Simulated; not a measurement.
Run report: CH6Si, geometry relaxation

CH6Si, computed with RKS PBE0-D4/def2-TZVP.

Figures and captions count atoms from 1; the log counts them from 0 in places.

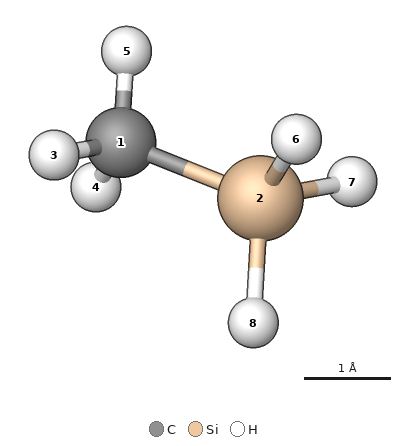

Fig. 1: The structure as given in the input (ball-and-stick view, seen at a tilt; atoms are numbered from 1 in the order of the input).

### Input
```yaml
crystal:
  periodic: [false, false, false]
  atoms:
    - {symbol: C, position_ang: [0.190560, -1.211289, 0.893630]}
    - {symbol: Si, position_ang: [-0.302407, 0.586328, 1.003541]}
    - {symbol: H, position_ang: [1.071947, -1.410034, 1.507375]}
    - {symbol: H, position_ang: [0.422657, -1.473835, -0.140647]}
    - {symbol: H, position_ang: [-0.618465, -1.857362, 1.241634]}
    - {symbol: H, position_ang: [-0.623464, 0.970688, 2.405308]}
    - {symbol: H, position_ang: [-1.503774, 0.864152, 0.168007]}
    - {symbol: H, position_ang: [0.796402, 1.472648, 0.528265]}
basis:
  gaussian: {orbitals: def2-TZVP}
hamiltonian: {xc: pbe0, dispersion: d4}
relax: {f_tol: 0.005, max_steps: 200}
```

Run on 4 threads of Arm Neoverse V2, 23 GiB of memory available, shared host.

Run as:
```bash
dft run in.yaml --threads 4 --pin off --events-out ev --progress --plain --max-ram 9574MiB
```

### The program's output
```
Functional definition: PBE0
  name "PBE0"
  cite "Adamo & Barone, J. Chem. Phys. 110, 6158 (1999) doi:10.1063/1.478522"
  cite "Perdew, Burke & Ernzerhof, Phys. Rev. Lett. 77, 3865 (1996) doi:10.1103/PhysRevLett.77.3865"
  parent pbe
  parameter a = 0.25
  parameter kappa = 0.804
  parameter beta = 0.06672455060314922
  exchange = (1 - a)*pbe_x(kappa = kappa, mu = beta*pi^2/3) + a*exact_x
  correlation = pbe_c(beta = beta)
712 factors; their error is unknown
mean field evaluation 1: about -9003.5173 eV, gradient 4.6e1 eV
mean field evaluation 2: about -9001.7524 eV, gradient 4.9e1 eV
mean field evaluation 4: about -9008.3018 eV, gradient 5.5e-1 eV
mean field evaluation 8: about -9008.3302 eV, gradient 1.3e-2 eV
mean field -9008.33022185 eV, -331.0500295874 hartree, gradient 3.9e-5 eV, S^2 0.000000; 0 other end points of the search recorded, 0 dependent functions left out
the calculation of the forces begins
reference -9008.33025046 eV, -331.0500306390 hartree; 13, 13 occupied and 91, 91 virtual orbitals, 712 factors
relax step   1: F+E_penalty+E_count = -9008.41453040 eV  Δ(F+E_penalty+E_count) = +0.000e0 eV  max|allowed force component| = 1.514e-1 eV/Å  Δτ_max = 0.0000 Å  (21 SCF iters, accepted)
these checks for a lower state are left out or cut short: starts, cluster_reference, orbital_swaps, neighbouring_geometries, increment
712 factors; their error is unknown
mean field evaluation 16: about -9008.3310 eV, gradient 2.1e-1 eV
mean field -9008.33103387 eV, -331.0500594288 hartree, gradient 2.3e-5 eV, S^2 0.000000; 0 other end points of the search recorded, 0 dependent functions left out
the calculation of the forces begins
reference -9008.33106254 eV, -331.0500604821 hartree; 13, 13 occupied and 91, 91 virtual orbitals, 712 factors
relax step   2: F+E_penalty+E_count = -9008.41535890 eV  Δ(F+E_penalty+E_count) = -8.285e-4 eV  max|allowed force component| = 3.263e-2 eV/Å  Δτ_max = 0.0061 Å  (27 SCF iters, accepted)
these checks for a lower state are left out or cut short: starts, cluster_reference, orbital_swaps, neighbouring_geometries, increment
712 factors; their error is unknown
mean field -9008.33112576 eV, -331.0500628057 hartree, gradient 1.6e-5 eV, S^2 0.000000; 0 other end points of the search recorded, 0 dependent functions left out
the calculation of the forces begins
reference -9008.33115444 eV, -331.0500638593 hartree; 13, 13 occupied and 91, 91 virtual orbitals, 712 factors
relax step   3: F+E_penalty+E_count = -9008.41542906 eV  Δ(F+E_penalty+E_count) = -7.016e-5 eV  max|allowed force component| = 2.351e-3 eV/Å  Δτ_max = 0.0034 Å  (20 SCF iters, accepted)
712 factors; their error is unknown
mean field evaluation 32: about -9008.3030 eV, gradient 5.5e-1 eV
```

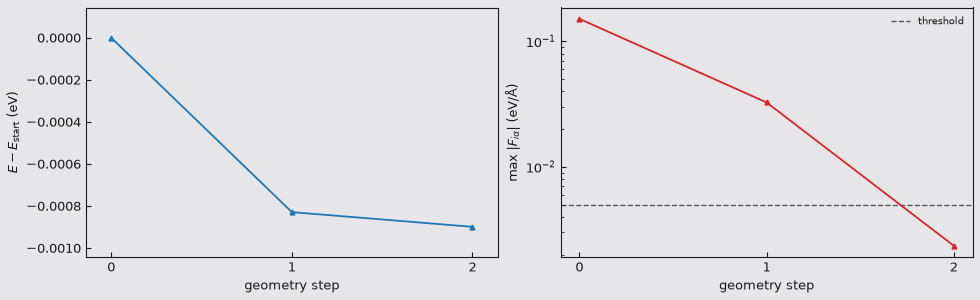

Fig. 2: Progress of the relaxation, step by step (the first geometry is step 0 here and step 1 in the log). Over 2 geometry steps the energy falls by 0.001 eV. The largest force component goes from 0.15 to 0.0024 eV/Å. The atom that moves furthest after the best rigid fit is H4 (0.008 Å). By element the largest moves are H 0.008 Å, Si 0.007 Å, C 0.004 Å. (Atoms are counted from 1 in the order of the input.)

```
mean field -9008.33112576 eV, -331.0500628057 hartree, gradient 1.6e-5 eV, S^2 0.000000; 1 other end points of the search recorded, 0 dependent functions left out
the calculation of the forces begins
reference -9008.33115444 eV, -331.0500638593 hartree; 13, 13 occupied and 91, 91 virtual orbitals, 712 factors
Total energy: -9008.41545773 eV, -331.0531619483 hartree
Atom 0 at     0.189775    -1.207650     0.892529 Å, force     0.000516    -0.000428    -0.002351 eV/Å
Atom 1 at    -0.304169     0.593131     1.003929 Å, force    -0.000142     0.000995    -0.000663 eV/Å
Atom 2 at     1.071499    -1.407427     1.505249 Å, force     0.001403     0.001054     0.001722 eV/Å
Atom 3 at     0.424093    -1.481105    -0.138601 Å, force     0.000565    -0.001787    -0.000902 eV/Å
Atom 4 at    -0.618684    -1.854634     1.239771 Å, force    -0.002174     0.000109     0.001232 eV/Å
Atom 5 at    -0.623125     0.966848     2.408616 Å, force     0.000300    -0.001150    -0.000186 eV/Å
Atom 6 at    -1.505340     0.861162     0.167266 Å, force     0.000853     0.000873     0.000722 eV/Å
Atom 7 at     0.799407     1.470970     0.528355 Å, force    -0.001323     0.000334     0.000425 eV/Å
Dipole moment:     0.045728    -0.166795    -0.010188 e Å
```

### Trajectory as extended XYZ (Å, eV, eV/Å), 3 frames, from step=1 to step=3
```
8
Properties=species:S:1:pos:R:3:forces:R:3 step=1 energy=-9008.41453
C     0.1906   -1.2113    0.8936   -0.0018   0.0002   0.0082
Si   -0.3024    0.5863    1.0035   -0.0401   0.1514   0.0141
H     1.0719   -1.4100    1.5074    0.0039  -0.0054  -0.0217
H     0.4227   -1.4738   -0.1406    0.0111  -0.0490   0.0105
H    -0.6185   -1.8574    1.2416    0.0059  -0.0050  -0.0215
H    -0.6235    0.9707    2.4053    0.0050  -0.0232   0.0044
H    -1.5038    0.8642    0.1680    0.0151  -0.0325   0.0039
H     0.7964    1.4726    0.5283    0.0009  -0.0365   0.0021
8
Properties=species:S:1:pos:R:3:forces:R:3 step=2 energy=-9008.41536
C     0.1896   -1.2071    0.8925    0.0022  -0.0116   0.0059
Si   -0.3040    0.5921    1.0048   -0.0072   0.0326  -0.0083
H     1.0712   -1.4066    1.5055    0.0047  -0.0044  -0.0026
H     0.4234   -1.4779   -0.1394    0.0027  -0.0113   0.0014
H    -0.6190   -1.8538    1.2399   -0.0010  -0.0057  -0.0035
H    -0.6233    0.9672    2.4093    0.0016  -0.0024  -0.0058
H    -1.5051    0.8587    0.1667    0.0070   0.0037   0.0076
H     0.8006    1.4688    0.5278   -0.0101  -0.0010   0.0053
8
Properties=species:S:1:pos:R:3:forces:R:3 step=3 energy=-9008.41543
C     0.1898   -1.2076    0.8925    0.0005  -0.0004  -0.0024
Si   -0.3042    0.5931    1.0039   -0.0001   0.0010  -0.0007
H     1.0715   -1.4074    1.5052    0.0014   0.0011   0.0017
H     0.4241   -1.4811   -0.1386    0.0006  -0.0018  -0.0009
H    -0.6187   -1.8546    1.2398   -0.0022   0.0001   0.0012
H    -0.6231    0.9668    2.4086    0.0003  -0.0011  -0.0002
H    -1.5053    0.8612    0.1673    0.0009   0.0009   0.0007
H     0.7994    1.4710    0.5284   -0.0013   0.0003   0.0004
```

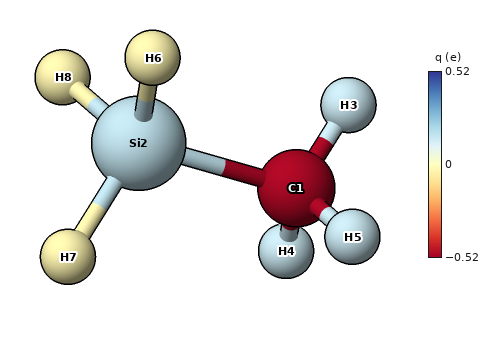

Fig. 3: Mulliken charges, as the colour of each atom (ball-and-stick view, seen at a tilt; atoms are numbered from 1 in the order of the input; Mulliken charges depend strongly on the basis). By element: C −0.50, Si +0.16 and H −0.03 to +0.14 e.

### Key numbers

```tsv
quantity	value
outcome	converged
total energy	−9008.4155 eV
mean-field energy	−9008.3312 eV
dispersion energy	−0.0843 eV
SCF solution under orbital rotations	stable
largest force (length of the vector) at the end	0.003 eV/Å
dipole moment	0.83 D
wall time	2.1 s (CPU time 7.3 s)
peak memory	0.5 GiB
```
